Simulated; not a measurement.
**SiH4Se4: a spread of methods and bases**

Aim: run SiH4Se4 under a spread of inputs, and see what each costs and gives.

Computed with an electronic-structure code, Gaussian basis. Level: the settings change from run to run.

## Step 1: The relaxed structure

The structure was relaxed beforehand with PBE0-D4 in a triple-zeta def2 set.

SMILES `[SeH][Si]([SeH])([SeH])[SeH]`, 9 atoms, charge 0, spin multiplicity 1.

Atoms are counted from 1 here; the program's logs count them from 0.

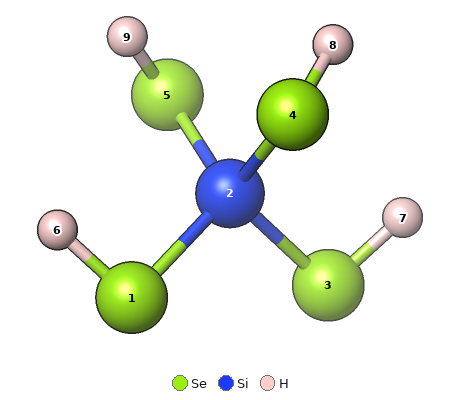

The geometry (selenium green, silicon blue, hydrogen pink); atoms are numbered from 1 in the order of the file.

Geometry (Å):

```xyz
9
H4Se4Si
Se   -0.32858    1.28436   -2.14584
Si    0.22312    0.09468   -0.28655
Se    2.43254   -0.31858   -0.63910
Se   -1.12067   -1.73970   -0.24818
Se    0.06413    1.22526    1.68034
H    -1.44976    1.94747   -1.46595
H     2.40847   -1.51795    0.20940
H    -0.74434   -2.08604    1.13106
H    -1.39650    1.06430    1.74771
```

## Step 2: SVWN5/6-31G*

This run has unrestricted orbitals.

in.yaml

```yaml
crystal:
  periodic: [false, false, false]
  atoms:
    - {symbol: Se, position_ang: [-0.328584, 1.284359, -2.145841]}
    - {symbol: Si, position_ang: [0.223116, 0.094678, -0.286553]}
    - {symbol: Se, position_ang: [2.432538, -0.318576, -0.639097]}
    - {symbol: Se, position_ang: [-1.120669, -1.739697, -0.248181]}
    - {symbol: Se, position_ang: [0.064131, 1.225256, 1.680343]}
    - {symbol: H, position_ang: [-1.449763, 1.947469, -1.465948]}
    - {symbol: H, position_ang: [2.408470, -1.517946, 0.209400]}
    - {symbol: H, position_ang: [-0.744340, -2.086042, 1.131062]}
    - {symbol: H, position_ang: [-1.396501, 1.064298, 1.747715]}
basis:
  gaussian: {orbitals: "6-31G*"}
magnetization: {spin_polarized: true, initial_magnetization: 0}
hamiltonian: {xc: {name: SVWN5}}
output: {forces: true}
```

Run with:

```bash
$ dft run in.yaml --threads 2 --pin off --events-out ev --progress --plain --max-ram 22528MiB --backend cpu
```

The log of the run:

```text
Functional definition: SVWN5
  name "SVWN5"
  cite "Dirac, Proc. Camb. Phil. Soc. 26, 376 (1930) doi:10.1017/S0305004100016108"
  cite "Slater, Phys. Rev. 81, 385 (1951) doi:10.1103/PhysRev.81.385"
  cite "Vosko, Wilk & Nusair, Can. J. Phys. 58, 1200 (1980) doi:10.1139/p80-159"
  exchange = slater_x
  correlation = vwn5_c
1862 factors; their error is unknown
mean field evaluation 1: about -268909.0411 eV, gradient 1.7e1 eV
mean field evaluation 2: about -268909.0976 eV, gradient 1.4e1 eV
mean field evaluation 4: about -268910.3796 eV, gradient 1.5e0 eV
mean field evaluation 8: about -268910.3885 eV, gradient 1.3e-1 eV
mean field evaluation 16: about -268910.2263 eV, gradient 3.9e-5 eV
mean field -268910.22628466 eV, -9882.2685420633 hartree, gradient 3.9e-5 eV, S^2 0.000000; 0 other end points of the search recorded, 0 dependent functions left out
the calculation of the forces begins
reference -268910.22632308 eV, -9882.2685434752 hartree; 77, 77 occupied and 90, 90 virtual orbitals, 1862 factors
Total energy: -268910.22632308 eV, -9882.2685434752 hartree
Atom 0 at    -0.328584     1.284359    -2.145841 Å, force     0.354001    -0.235036    -0.236986 eV/Å
Atom 1 at     0.223116     0.094678    -0.286553 Å, force     0.004280     0.002217    -0.005752 eV/Å
Atom 2 at     2.432538    -0.318576    -0.639097 Å, force     0.019499     0.409787    -0.261378 eV/Å
Atom 3 at    -1.120669    -1.739697    -0.248181 Å, force    -0.155249     0.089181    -0.409043 eV/Å
Atom 4 at     0.064131     1.225256     1.680343 Å, force     0.443506     0.045745     0.024490 eV/Å
Atom 5 at    -1.449763     1.947469    -1.465948 Å, force    -0.310897     0.189958     0.220705 eV/Å
Atom 6 at     2.408470    -1.517946     0.209400 Å, force    -0.033381    -0.351219     0.238722 eV/Å
Atom 7 at    -0.744340    -2.086042     1.131062 Å, force     0.115921    -0.102241     0.412631 eV/Å
Atom 8 at    -1.396501     1.064298     1.747715 Å, force    -0.437680    -0.048391     0.016611 eV/Å
Dipole moment:    -0.236454    -0.110696     0.315484 e Å
```

Run time: 6.5 s. Hardware: 2 threads of AMD EPYC 7R13, shared host; peak memory 0.35 GiB.

Largest force 0.487 eV/Å, dipole 1.97 D, ⟨S²⟩ 0.000.

## Step 3: r2SCANh/def2-TZVP

Options: atoms shaken by 0.03 Å, D3(BJ) dispersion.

in.yaml

```yaml
crystal:
  periodic: [false, false, false]
  atoms:
    - {symbol: Se, position_ang: [-0.275607, 1.206969, -2.145518]}
    - {symbol: Si, position_ang: [0.202318, 0.129407, -0.281276]}
    - {symbol: Se, position_ang: [2.366876, -0.356677, -0.631034]}
    - {symbol: Se, position_ang: [-1.105745, -1.695935, -0.239835]}
    - {symbol: Se, position_ang: [0.066470, 1.215858, 1.693035]}
    - {symbol: H, position_ang: [-1.458784, 1.969112, -1.457940]}
    - {symbol: H, position_ang: [2.431813, -1.525778, 0.200946]}
    - {symbol: H, position_ang: [-0.754365, -2.068403, 1.131255]}
    - {symbol: H, position_ang: [-1.424292, 1.025652, 1.791846]}
basis:
  gaussian: {orbitals: def2-TZVP}
hamiltonian: {xc: {name: r2SCANh}, dispersion: d3bj}
output: {forces: true}
```

Same command.

The log of the run:

```text
Warning: the engine holds no damping parameters fitted to this dispersion correction and functional, so the run takes those fitted to r2scanh beside the three-body term, which d3bj leaves out (hamiltonian.dispersion, under Limitations)
Functional definition: r2SCANh
  name "r2SCANh"
  cite "Bursch, Neugebauer, Ehlert & Grimme, J. Chem. Phys. 156, 134105 (2022) doi:10.1063/5.0086040"
  cite "Furness, Kaplan, Ning, Perdew & Sun, J. Phys. Chem. Lett. 11, 8208 (2020) doi:10.1021/acs.jpclett.0c02405"
  cite "Furness, Kaplan, Ning, Perdew & Sun, J. Phys. Chem. Lett. 11, 9248 (2020) doi:10.1021/acs.jpclett.0c03077"
  parent r2scan
  parameter a = 0.1
  parameter k0 = 0.174
  parameter k1 = 0.065
  parameter a1 = 4.9479
  exchange = (1 - a)*r2scan_x(k0 = k0, k1 = k1, a1 = a1) + a*exact_x
  correlation = r2scan_c
1988 factors; their error is unknown
mean field evaluation 1: about -269341.2843 eV, gradient 1.7e1 eV
mean field evaluation 2: about -269341.4772 eV, gradient 1.4e1 eV
mean field evaluation 4: about -269342.0269 eV, gradient 1.6e0 eV
mean field evaluation 8: about -269342.0284 eV, gradient 9.5e-2 eV
mean field evaluation 16: about -269342.6310 eV, gradient 5.2e-4 eV
mean field -269342.63103998 eV, -9898.1591237269 hartree, gradient 1.0e-5 eV, S^2 0.000000; 0 other end points of the search recorded, 0 dependent functions left out
the calculation of the forces begins
reference -269342.63105115 eV, -9898.1591241373 hartree; 77, 77 occupied and 176, 176 virtual orbitals, 1988 factors
Total energy: -269342.77284714 eV, -9898.1643350438 hartree
Atom 0 at    -0.275607     1.206969    -2.145518 Å, force    -1.526472     1.419370     0.012620 eV/Å
Atom 1 at     0.202318     0.129407    -0.281276 Å, force     0.159208    -0.552860     0.729133 eV/Å
Atom 2 at     2.366876    -0.356677    -0.631034 Å, force     0.643614     0.615020    -0.562760 eV/Å
Atom 3 at    -1.105745    -1.695935    -0.239835 Å, force    -0.422001    -0.357832    -0.070972 eV/Å
Atom 4 at     0.066470     1.215858     1.693035 Å, force    -0.779334     0.100315     0.230869 eV/Å
Atom 5 at    -1.458784     1.969112    -1.457940 Å, force     1.269220    -0.818920    -0.793238 eV/Å
Atom 6 at     2.431813    -1.525778     0.200946 Å, force    -0.136029    -0.524823     0.427905 eV/Å
Atom 7 at    -0.754365    -2.068403     1.131255 Å, force     0.042066     0.004033     0.079348 eV/Å
Atom 8 at    -1.424292     1.025652     1.791846 Å, force     0.749726     0.115698    -0.052904 eV/Å
Dipole moment:    -0.201699    -0.044145     0.219402 e Å
```

It took 33 s on 2 threads of AMD EPYC 7R13, shared host; peak memory 1.4 GiB.

Largest force 2.084 eV/Å, dipole 1.45 D.

## Step 4: BLYP/cc-pVTZ-DK

Options: D3(BJ) dispersion.

in.yaml

```yaml
crystal:
  periodic: [false, false, false]
  atoms:
    - {symbol: Se, position_ang: [-0.328584, 1.284359, -2.145841]}
    - {symbol: Si, position_ang: [0.223116, 0.094678, -0.286553]}
    - {symbol: Se, position_ang: [2.432538, -0.318576, -0.639097]}
    - {symbol: Se, position_ang: [-1.120669, -1.739697, -0.248181]}
    - {symbol: Se, position_ang: [0.064131, 1.225256, 1.680343]}
    - {symbol: H, position_ang: [-1.449763, 1.947469, -1.465948]}
    - {symbol: H, position_ang: [2.408470, -1.517946, 0.209400]}
    - {symbol: H, position_ang: [-0.744340, -2.086042, 1.131062]}
    - {symbol: H, position_ang: [-1.396501, 1.064298, 1.747715]}
basis:
  gaussian: {orbitals: cc-pVTZ-DK}
hamiltonian: {xc: {name: BLYP}, dispersion: d3bj}
output: {forces: true}
```

Launched as before.

The log of the run:

```text
Functional definition: BLYP
  name "BLYP"
  cite "Becke, Phys. Rev. A 38, 3098 (1988) doi:10.1103/PhysRevA.38.3098"
  cite "Lee, Yang & Parr, Phys. Rev. B 37, 785 (1988) doi:10.1103/PhysRevB.37.785"
  parameter beta = 0.0042
  parameter a = 0.04918
  parameter b = 0.132
  parameter c = 0.2533
  parameter d = 0.349
  exchange = b88_x(beta = beta)
  correlation = lyp_c(a = a, b = b, c = c, d = d)
2013 factors; their error is unknown
mean field evaluation 1: about -272453.8798 eV, gradient 2.4e1 eV
mean field evaluation 2: about -272454.3013 eV, gradient 1.8e1 eV
mean field evaluation 4: about -272455.3659 eV, gradient 3.3e0 eV
mean field evaluation 8: about -272455.3876 eV, gradient 2.7e-1 eV
mean field evaluation 16: about -272455.3292 eV, gradient 4.5e-4 eV
mean field -272455.32917382 eV, -10012.5486702827 hartree, gradient 5.4e-5 eV, S^2 0.000000; 0 other end points of the search recorded, 0 dependent functions left out
the calculation of the forces begins
reference -272455.32956705 eV, -10012.5486847338 hartree; 77, 77 occupied and 185, 185 virtual orbitals, 2013 factors
Total energy: -272456.33775444 eV, -10012.5857349370 hartree
Relativity: scalar
Atom 0 at    -0.328584     1.284359    -2.145841 Å, force     0.081689     0.149305    -0.595454 eV/Å
Atom 1 at     0.223116     0.094678    -0.286553 Å, force    -0.066498    -0.030934     0.088659 eV/Å
Atom 2 at     2.432538    -0.318576    -0.639097 Å, force     0.549191     0.145993    -0.246291 eV/Å
Atom 3 at    -1.120669    -1.739697    -0.248181 Å, force    -0.401560    -0.370225    -0.270972 eV/Å
Atom 4 at     0.064131     1.225256     1.680343 Å, force     0.259331     0.303599     0.460839 eV/Å
Atom 5 at    -1.449763     1.947469    -1.465948 Å, force    -0.206928     0.125098     0.127377 eV/Å
Atom 6 at     2.408470    -1.517946     0.209400 Å, force    -0.005269    -0.224503     0.155788 eV/Å
Atom 7 at    -0.744340    -2.086042     1.131062 Å, force     0.071325    -0.079632     0.261470 eV/Å
Atom 8 at    -1.396501     1.064298     1.747715 Å, force    -0.281281    -0.018700     0.018584 eV/Å
Dipole moment:    -0.136742    -0.064021     0.182440 e Å
```

Wall time 15 s (2 threads of AMD EPYC 7R13, shared host); peak memory 0.61 GiB.

Largest force 0.619 eV/Å, dipole 1.14 D.

## Step 5: PBE-QIDH/cc-pVTZ-DK

in.yaml, as its differences from that of step 4:

```diff
@@ -14,3 +14,2 @@
   gaussian: {orbitals: cc-pVTZ-DK}
-hamiltonian: {xc: {name: BLYP}, dispersion: d3bj}
-output: {forces: true}
+hamiltonian: {xc: {name: PBE-QIDH}}
```

Same command.

The log of the run:

```text
Functional definition: PBE-QIDH
  name "PBE-QIDH"
  cite "Brémond, Sancho-García, Pérez-Jiménez & Adamo, J. Chem. Phys. 141, 031101 (2014) doi:10.1063/1.4890314"
  cite "Perdew, Burke & Ernzerhof, Phys. Rev. Lett. 77, 3865 (1996) doi:10.1103/PhysRevLett.77.3865"
  parameter a = 3^(-1/3)
  parameter c = 1/3
  exchange = (1 - a)*pbe_x + a*exact_x
  correlation = (1 - c)*pbe_c + c*(mp2_os + mp2_ss)
1620 factors; integrals over basis functions are off by at most 1.2e-3 eV
mean field evaluation 1: about -272355.9893 eV, gradient 1.5e1 eV
mean field evaluation 2: about -272356.3293 eV, gradient 1.6e1 eV
mean field evaluation 4: about -272357.4024 eV, gradient 3.0e0 eV
mean field evaluation 8: about -272357.4368 eV, gradient 3.1e-1 eV
mean field evaluation 16: about -272357.4371 eV, gradient 6.6e-5 eV
mean field -272357.43711400 eV, -10008.9512034382 hartree, gradient 6.5e-6 eV, S^2 0.000000; 0 other end points of the search recorded, 0 dependent functions left out
41 core orbitals not correlated: weight in the atoms' cores, before any rotation towards them, 1.000 or more for the frozen orbitals, at most 0.000 for the correlated occupied ones
reference -272357.43712744 eV, -10008.9512039322 hartree; 36, 36 occupied and 185, 185 virtual orbitals, 1620 factors
second order -31.74214936 eV of doubles, -0.00000000 eV of singles
Total energy: -272368.01784390 eV, -10009.3400380900 hartree
Relativity: scalar
```

Run time: 34 s. Hardware: 2 threads of AMD EPYC 7R13, shared host; peak memory 1.1 GiB.

## Step 6: SPW92/def2-mTZVP

Options: coordinates scaled by 1.05, a grid of angular degree 47, high accuracy.

in.yaml

```yaml
crystal:
  periodic: [false, false, false]
  atoms:
    - {symbol: Se, position_ang: [-0.345013, 1.348576, -2.253133]}
    - {symbol: Si, position_ang: [0.234271, 0.099412, -0.300880]}
    - {symbol: Se, position_ang: [2.554165, -0.334505, -0.671052]}
    - {symbol: Se, position_ang: [-1.176702, -1.826682, -0.260590]}
    - {symbol: Se, position_ang: [0.067338, 1.286519, 1.764360]}
    - {symbol: H, position_ang: [-1.522251, 2.044843, -1.539246]}
    - {symbol: H, position_ang: [2.528893, -1.593844, 0.219870]}
    - {symbol: H, position_ang: [-0.781557, -2.190344, 1.187615]}
    - {symbol: H, position_ang: [-1.466326, 1.117513, 1.835101]}
basis:
  gaussian: {orbitals: def2-mTZVP, final_grid: {core_spheres: 20, valence_spheres: 16, degree: 47}}
hamiltonian: {xc: {name: SPW92}}
accuracy: high
```

Launched as before.

The log of the run:

```text
Functional definition: SPW92
  name "SPW92"
  cite "Dirac, Proc. Camb. Phil. Soc. 26, 376 (1930) doi:10.1017/S0305004100016108"
  cite "Slater, Phys. Rev. 81, 385 (1951) doi:10.1103/PhysRev.81.385"
  cite "Perdew & Wang, Phys. Rev. B 45, 13244 (1992) doi:10.1103/PhysRevB.45.13244"
  exchange = slater_x
  correlation = pw_c
3199 factors; integrals over basis functions are off by at most 1.8e-8 eV
mean field evaluation 1: about -268938.1364 eV, gradient 2.8e1 eV
mean field evaluation 2: about -268938.7219 eV, gradient 1.7e1 eV
mean field evaluation 4: about -268939.4847 eV, gradient 1.1e0 eV
mean field evaluation 8: about -268939.4838 eV, gradient 4.4e-2 eV
mean field evaluation 16: about -268939.4839 eV, gradient 2.3e-5 eV
mean field -268939.48385149 eV, -9883.3437378129 hartree, gradient 4.2e-8 eV, S^2 0.000000; 0 other end points of the search recorded, 0 dependent functions left out
reference -268939.48385509 eV, -9883.3437379451 hartree; 77, 77 occupied and 101, 101 virtual orbitals, 3199 factors
Total energy: -268939.48385509 eV, -9883.3437379451 hartree
```

Wall time 12 s (2 threads of AMD EPYC 7R13, shared host); peak memory 0.7 GiB.

## Step 7: CAM-B3LYP/def2-TZVP

This run has charge -1, multiplicity 2, D3(BJ) dispersion, the search for lower states set to full.

in.yaml

```yaml
crystal:
  periodic: [false, false, false]
  atoms:
    - {symbol: Se, position_ang: [-0.328584, 1.284359, -2.145841]}
    - {symbol: Si, position_ang: [0.223116, 0.094678, -0.286553]}
    - {symbol: Se, position_ang: [2.432538, -0.318576, -0.639097]}
    - {symbol: Se, position_ang: [-1.120669, -1.739697, -0.248181]}
    - {symbol: Se, position_ang: [0.064131, 1.225256, 1.680343]}
    - {symbol: H, position_ang: [-1.449763, 1.947469, -1.465948]}
    - {symbol: H, position_ang: [2.408470, -1.517946, 0.209400]}
    - {symbol: H, position_ang: [-0.744340, -2.086042, 1.131062]}
    - {symbol: H, position_ang: [-1.396501, 1.064298, 1.747715]}
basis:
  gaussian: {orbitals: def2-TZVP}
total_charge: -1
magnetization: {spin_polarized: true, initial_magnetization: 1}
hamiltonian: {xc: {name: CAM-B3LYP}, dispersion: d3bj}
scf: {lower_state_search: full}
```

The command is unchanged.

The log of the run:

```text
Functional definition: CAM-B3LYP
  name "CAM-B3LYP"
  cite "Yanai, Tew & Handy, Chem. Phys. Lett. 393, 51 (2004) doi:10.1016/j.cplett.2004.06.011"
  cite "Iikura, Tsuneda, Yanai & Hirao, J. Chem. Phys. 115, 3540 (2001) doi:10.1063/1.1383587"
  cite "Becke, Phys. Rev. A 38, 3098 (1988) doi:10.1103/PhysRevA.38.3098"
  cite "Lee, Yang & Parr, Phys. Rev. B 37, 785 (1988) doi:10.1103/PhysRevB.37.785"
  cite "Vosko, Wilk & Nusair, Can. J. Phys. 58, 1200 (1980) doi:10.1139/p80-159"
  parameter alpha = 0.19
  parameter beta = 0.46
  parameter omega = 0.33/bohr
  parameter ac = 0.81
  # Exact exchange under (alpha + beta erf(omega r))/r, Becke's under what is left of 1/r.
  exchange = (1 - alpha - beta)*b88_x + beta*b88_x_sr(omega) + alpha*exact_x + beta*exact_x_lr(omega)
  correlation = (1 - ac)*vwn5_c + ac*lyp_c
1738 factors; integrals over basis functions are off by at most 1.2e-3 eV
417 factors; integrals over basis functions are off by at most 9.1e-6 eV
mean field evaluation 1: about -269356.7702 eV, gradient 1.7e1 eV
mean field evaluation 2: about -269356.8648 eV, gradient 1.7e1 eV
mean field evaluation 4: about -269357.9415 eV, gradient 3.4e0 eV
mean field evaluation 8: about -269358.0073 eV, gradient 2.5e-1 eV
mean field evaluation 16: about -269358.0097 eV, gradient 8.2e-3 eV
mean field evaluation 32: about -269358.0097 eV, gradient 3.6e-5 eV
mean field -269358.00968347 eV, -9898.7242784511 hartree, gradient 3.6e-5 eV, S^2 0.755564; 6 other end points of the search recorded, 0 dependent functions left out
reference -269358.00982241 eV, -9898.7242835568 hartree; 78, 77 occupied and 175, 176 virtual orbitals, 1738 factors
Total energy: -269358.46588450 eV, -9898.7410435298 hartree
```

It took 88 s on 2 threads of AMD EPYC 7R13, shared host; peak memory 1.9 GiB.

⟨S²⟩ 0.756.

## Step 8: HSE06/aug-cc-pVDZ

This run has multiplicity 3, a grid of angular degree 11.

in.yaml, as its differences from that of step 7:

```diff
@@ -13,6 +13,5 @@
 basis:
-  gaussian: {orbitals: def2-TZVP}
-total_charge: -1
-magnetization: {spin_polarized: true, initial_magnetization: 1}
-hamiltonian: {xc: {name: CAM-B3LYP}, dispersion: d3bj}
-scf: {lower_state_search: full}
+  gaussian: {orbitals: aug-cc-pVDZ, final_grid: {core_spheres: 5, valence_spheres: 4, degree: 11}}
+magnetization: {spin_polarized: true, initial_magnetization: 2}
+hamiltonian: {xc: {name: HSE06}}
+output: {forces: true}
```

Same command.

The log of the run:

```text
Functional definition: HSE06
  name "HSE06"
  cite "Heyd, Scuseria & Ernzerhof, J. Chem. Phys. 118, 8207 (2003) doi:10.1063/1.1564060"
  cite "Krukau, Vydrov, Izmaylov & Scuseria, J. Chem. Phys. 125, 224106 (2006) doi:10.1063/1.2404663"
  cite "Heyd & Scuseria, J. Chem. Phys. 120, 7274 (2004) doi:10.1063/1.1668634"
  cite "Ernzerhof & Perdew, J. Chem. Phys. 109, 3313 (1998) doi:10.1063/1.476928"
  cite "Perdew, Burke & Ernzerhof, Phys. Rev. Lett. 77, 3865 (1996) doi:10.1103/PhysRevLett.77.3865"
  parent pbe
  parameter a = 0.25
  parameter omega = 0.11/bohr
  # The whole range is PBE's own exchange, as in plane waves. The composition of these papers is wPBEh.
  exchange = pbe_x - a*pbe_x_sr(omega) + a*exact_x_sr(omega)
  correlation = pbe_c
2248 factors; integrals over basis functions are off by at most 1.2e-3 eV
229 factors; integrals over basis functions are off by at most 8.0e-7 eV
mean field evaluation 1: about -269302.5204 eV, gradient 1.1e1 eV
mean field evaluation 2: about -269301.1543 eV, gradient 1.7e1 eV
mean field evaluation 4: about -269303.1711 eV, gradient 6.2e0 eV
mean field evaluation 8: about -269303.5271 eV, gradient 5.1e-1 eV
mean field evaluation 16: about -269303.5349 eV, gradient 1.7e-2 eV
mean field evaluation 32: about -269303.5349 eV, gradient 3.8e-5 eV
mean field evaluation 64: about -269303.3462 eV, gradient 3.4e0 eV
mean field evaluation 96: about -269302.5797 eV, gradient 3.7e-1 eV
mean field evaluation 128: about -269302.2769 eV, gradient 1.1e1 eV
mean field -269303.53491238 eV, -9896.7223675378 hartree, gradient 2.9e-6 eV, S^2 2.007641; 10 other end points of the search recorded, 0 dependent functions left out
the calculation of the forces begins
reference -269303.53499724 eV, -9896.7223706565 hartree; 78, 76 occupied and 129, 131 virtual orbitals, 2248 factors
Total energy: -269303.53499724 eV, -9896.7223706565 hartree
Atom 0 at    -0.328584     1.284359    -2.145841 Å, force     0.155952     0.385305    -0.880736 eV/Å
Atom 1 at     0.223116     0.094678    -0.286553 Å, force     0.707647     0.331732    -0.944258 eV/Å
Atom 2 at     2.432538    -0.318576    -0.639097 Å, force     0.852075     0.086519    -0.464117 eV/Å
Atom 3 at    -1.120669    -1.739697    -0.248181 Å, force    -1.782838    -2.052191    -0.511566 eV/Å
Atom 4 at     0.064131     1.225256     1.680343 Å, force     0.408438     1.408169     2.345232 eV/Å
Atom 5 at    -1.449763     1.947469    -1.465948 Å, force    -0.289941     0.073788     0.165327 eV/Å
Atom 6 at     2.408470    -1.517946     0.209400 Å, force    -0.027501    -0.222323     0.258159 eV/Å
Atom 7 at    -0.744340    -2.086042     1.131062 Å, force     0.353214     0.024439     0.300133 eV/Å
Atom 8 at    -1.396501     1.064298     1.747715 Å, force    -0.377045    -0.035439    -0.268173 eV/Å
Dipole moment:    -0.243723    -0.114179     0.325277 e Å
```

Run time: 5.3 min. Hardware: 2 threads of AMD EPYC 7R13, shared host; peak memory 2.2 GiB.

Largest force 2.766 eV/Å, dipole 2.03 D, ⟨S²⟩ 2.008.

(Continued in part 2 of 2.)
